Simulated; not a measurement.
# The crystal structure of Al₄C₃

Al₄C₃, trigonal, space group R3̄m (No. 166), a = 3.337 Å and c = 24.942 Å. This is the relaxed structure, by r²SCAN.

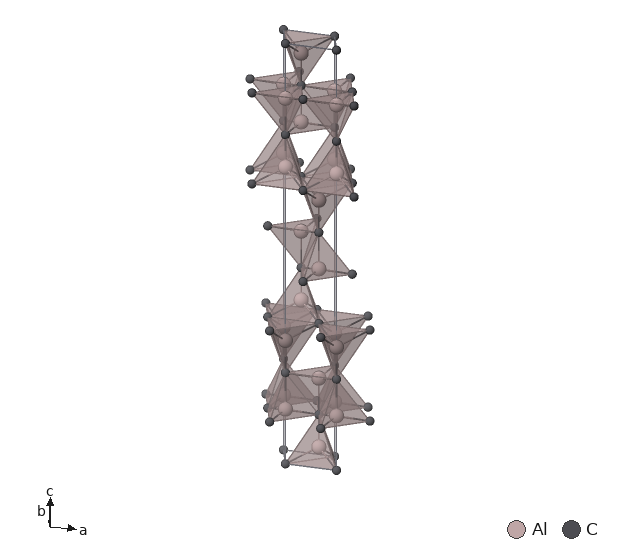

The Al atoms sit inside the shaded polyhedra. The frame is the conventional cell. Atoms beyond the cell are drawn where they complete the neighbours of those inside.

Around each Al lie four C, at the corners of a distorted tetrahedron, 1.91–2.17 Å away. The AlC₄ tetrahedra share edges and corners with one another. The bonds link all atoms into one three-dimensional net.

The conventional cell holds 3 formula units in 240.5 Å³, which makes a density of 2.98 g/cm³. Whether Al₄C₃ takes this structure at room conditions isn't tested here.

The run (cell relaxation, r2SCAN, Al4C3, 7 atoms, k-mesh 9×9×9, cutoff 500 eV) took 17 s on 4 threads of Arm Neoverse V1, shared host.
